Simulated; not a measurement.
# Run report: BN, single-point calculation

BN (2 atoms in the cell), computed with DFT, PBE, dispersion d3bj, plane waves, PAW, no spin polarisation.

The structure derives from a Materials Project entry. Figures and captions count atoms from 1; the log counts them from 0 in places.

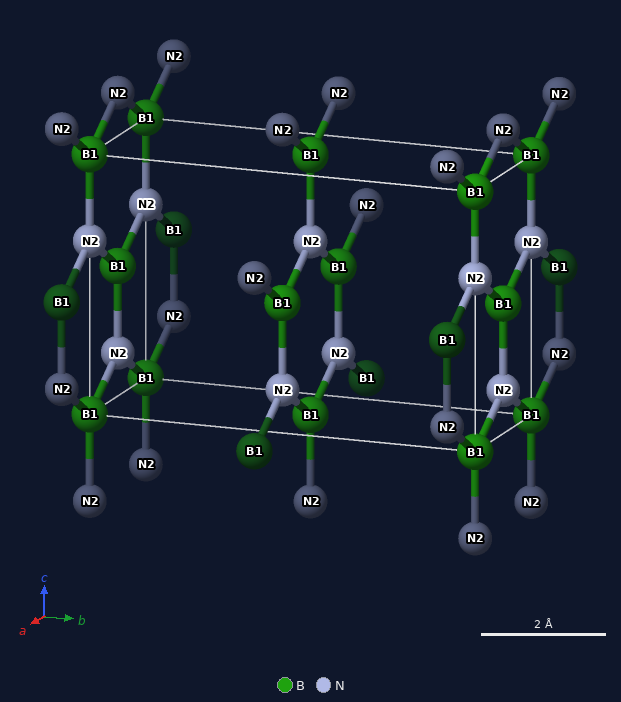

Fig. 1: The structure (ball-and-stick view of the cell 4 times as large as that of the calculation, set on its symmetry axes, seen slightly off an axis; neighbours outside the cell are drawn fainter; atoms are numbered from 1 in the order of the input). Near neighbours in the crystal (not all of them lie inside the picture): B has 3 N at 1.45 Å; N has 3 B at 1.45 Å.

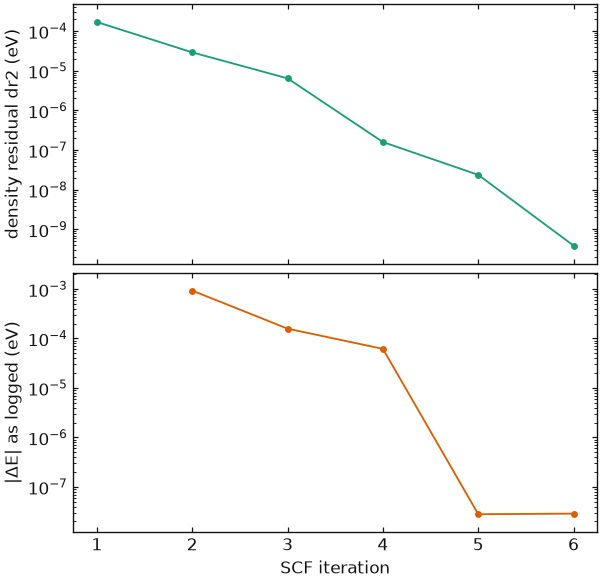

Fig. 2: Convergence of the self-consistent field: density residual dr2 and size of the energy change against the SCF iteration. The residual falls at every step.

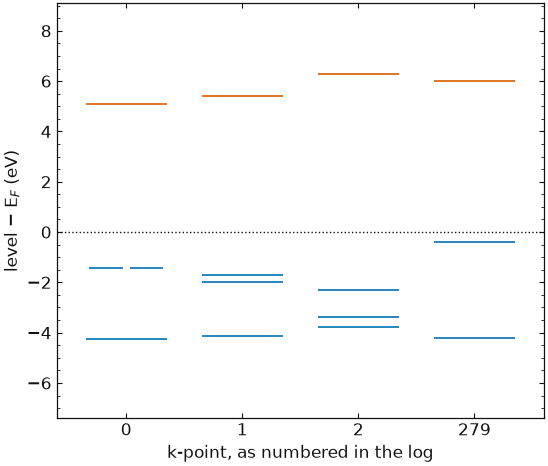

Fig. 3: Kohn–Sham levels near the Fermi level (dotted) at the few k-points that the log prints; levels within 0.02 eV of each other stand side by side. Among these points the highest filled and lowest empty levels are 5.47 eV apart; the gap on the full mesh, 3.66 eV, has an edge at a point that isn't printed.

The input and output of the run follow.

### The input
```yaml
crystal:
  lattice:
    - [0.0, 3.3364789381, 2.1688078532]
    - [1.2538423048, 0.0, 2.1688078532]
    - [1.2538423048, 3.3364789381, 0.0]
  atoms:
    - { symbol: B, position: [0.0001075953, 0.0001075953, 0.9998924047] }
    - { symbol: "N", position: [0.6665923947, 0.6665923947, 0.3334076053] }
basis:
  ecutwfc: 420
kpoints:
  mp_grid: { grid: [12, 12, 12] }
hamiltonian:
  xc: pbe
  dispersion: d3bj
scf:
  occupations: { method: tetrahedron_uncorrected }
output:
  forces: true
  eigenvalues: true
  stress: true
```

Launch command:
```bash
dft run input.yaml --threads 1 --pin off --max-ram 3072MiB --backend cpu --events-out ev --progress --plain --runs-dir out
```

### The program's output
```
Engine: dft, x86_64-unknown-linux-gnu
Pseudopotentials: kind: paw
Pseudopotential: B, paw, valence charge 3, recommended cutoff 420 eV (normal), B.paw
Pseudopotential: N, paw, valence charge 5, recommended cutoff 420 eV (normal), N.paw
Functional definition: PBE
  parameter kappa = 0.804
  parameter beta = 0.06672455060314922
  exchange = pbe_x(kappa = kappa, mu = beta*pi^2/3)
  correlation = pbe_c(beta = beta)
Crystal: 2 atoms, lattice volume = 18.146 Å³
Basis set: ecut = 420 eV, 353 PW (Γ), exchange–correlation on 54×36×48 points (8 copies of the dense FFT grid, shifted against one another)
Bands: 8, of which v1, the nominal top of the filled ones, is band 4 counted from 1 (3 counted from 0)
Symmetry: 4 space group operations
Space group: Fmm2 (ITA 42), of the structure as read, at distance tolerance 2.6e-5 Å
k-points: 280 of 1728 (time reversal used)
Non-local potential: B, projectors of the file, l = 0: 2, l = 1: 2, l = 2: 1
Non-local potential: N, projectors of the file, l = 0: 2, l = 1: 2, l = 2: 1
PAW form: soft (Blöchl's): semilocal exchange-correlation on the pseudo side does not see the compensation charge
PAW one-centre angular grid: B, 110 points (default); XC on 64 Gauss nodes
PAW one-centre angular grid: N, 110 points (default); XC on 64 Gauss nodes
Initial density: superposition of atomic densities (neutral atoms: chi_scale 0, normalization atom), corrected by the library's trained network
Initial wavefunctions: pseudopotential atomic-orbital guess
Functional: x = pbe(κ = 0.804, μ = 0.2195149727645171), c = pbe(β = 0.06672455060314922)
SCF iter   1: F=—  HF=-542.681800 eV  |F-HF|=—  |Δ(HF+E_count)|=         —  Δρ=1.60e-3  dr2=1.69e-4  ethr=1.77e-3  ⟨swp⟩=4.9  Hψ=15304  notcnv=0
preconditioner: auto → none  [insulator: Δε(μ)=3.646 eV  Ē_g=18.576 eV  n_scr=2 (ndim 8)  ℏωp=24.7 eV  f_vac=0.006  ε∞_Penn≈2.8]
SCF iter   2: F=—  HF=-542.682730 eV  |F-HF|=—  |Δ(HF+E_count)|=   9.29e-4  Δρ=8.33e-4  dr2=2.90e-5  ethr=2.12e-6  ⟨swp⟩=2.1  Hψ=6758  notcnv=0
SCF iter   3: F=—  HF=-542.682888 eV  |F-HF|=—  |Δ(HF+E_count)|=   1.58e-4  Δρ=4.26e-4  dr2=6.42e-6  ethr=3.63e-7  ⟨swp⟩=2.3  Hψ=4305  notcnv=0
SCF iter   4: F=—  HF=-542.682950 eV  |F-HF|=—  |Δ(HF+E_count)|=   6.16e-5  Δρ=4.69e-5  dr2=1.59e-7  ethr=8.03e-8  ⟨swp⟩=3.0  Hψ=5028  notcnv=0
iter 5 did not close the SCF: its close was put off for the readings that it lacked (scf_convergence_deferred on its scf_iter line)
SCF iter   5: F=-542.682950 eV  HF=-542.682950 eV  |F-HF|=2.43e-8  |Δ(HF+E_count)|=   2.80e-8  Δρ=1.87e-5  dr2=2.37e-8  ethr=1.99e-9  ⟨swp⟩=2.2  Hψ=3514  notcnv=0
SCF iter   6: F=-542.682950 eV  HF=-542.682950 eV  |F-HF|=4.67e-10  |Δ(HF+E_count)|=   2.88e-8  Δρ=2.13e-6  dr2=3.89e-10  ethr=2.96e-10  ⟨swp⟩=2.0  Hψ=9042  notcnv=0
SCF 1 converged in 6 iterations: F = -542.682950 eV  dr2 = 3.89e-10
  greatest PAW one-centre occupation: 0.797 electrons in one spin orbital (limit 2), on the N atom at site 1 (counted from 0), in its partial waves of l = 0
SCF converged after 6 iterations
Free energy (F): -542.682950 eV
Harris-Foulkes:  -542.682950 eV  (|F-HF|=4.67e-10)
Internal energy: -542.682950 eV  (E = F + TS)
E sigma→0 (E₀):  -542.682950 eV
Fermi energy:    4.800567 eV
--- Per-component energies (eV) ---
  E_band       = -19.482515
  E_kinetic    = 183.314986
  E_local      = -348.663935  (includes V_loc(G=0)·N_el)
  E_nonlocal   = 57.803024
  E_hartree    = 112.631337
  E_xc         = -92.185572
  E_vxc        = -114.370360  (∫ρ·V_xc dr)
  E_paw        = -206.805848  (= ΣΔE_a)
  E_vpaw       = -22.828804  (= ΣTr[D̂ρ^β])
  E_aug_tail   = 0.000101  (compensation charges beyond the density's cutoff)
  E_ewald      = -248.496724
  E_disp       = -0.280319  (pairwise vdW)
  E_smearing   = -0.000000  (= −TS)
  E_closure    = 0.000000  (closes the sum)
  Σ components = -542.682950   (vs F -542.682950, Δ=0.00e0)
--- Forces (eV/Å), atoms counted from 1 ---
  atom   1  B      0.00000000     0.00000000     0.00006611
  atom   2  N      0.00000000     0.00000000    -0.00006642
  max |Σ_I F_I| component: 3.09e-7 eV/Å
--- Stress (GPa, compression-positive) ---
       -0.001730       0.000000       0.000000
        0.000000      -0.005495       0.000000
        0.000000       0.000000      -0.003265
  P = ⅓ Tr σ = -0.0035 GPa (-0.035 kbar)
--- Band table (eV; the first three rows and the last of 280) ---
  k-point 0: bands = ["-13.0993", "0.5646", "3.3646", "3.3689", "9.8906", "16.2708", "16.3693", "17.7937"]
  k-point 1: bands = ["-12.9593", "0.6861", "2.8059", "3.1086", "10.2178", "16.2621", "16.8870", "17.2934"]
  k-point 2: bands = ["-12.5478", "1.0363", "1.4153", "2.4808", "11.0683", "15.9418", "16.1327", "18.4839"]
  k-point 279: bands = ["-9.9467", "-4.3170", "0.5790", "4.4175", "10.7903", "14.1712", "17.1441", "18.8028"]
```

### Results in brief

- outcome: converged
- space group (tolerance 0.01 Å): Fmm2 (42)
- electrons treated: 8
- free energy: −542.6830 eV
- Fermi energy: 4.801 eV
- gap on the k-point mesh: 3.66 eV
- pressure: 0.00 GPa
- largest force (length of the vector): under 0.001 eV/Å
- hardware: 1 thread of Intel Xeon @ 2.50GHz (Skylake/Cascade Lake), 32 GiB of memory available, shared host
- wall time: 4.3 s
- peak memory: 0.37 GiB

Settings chosen away from the usual ones: scf.occupations.method set to tetrahedron_uncorrected (from fixed).
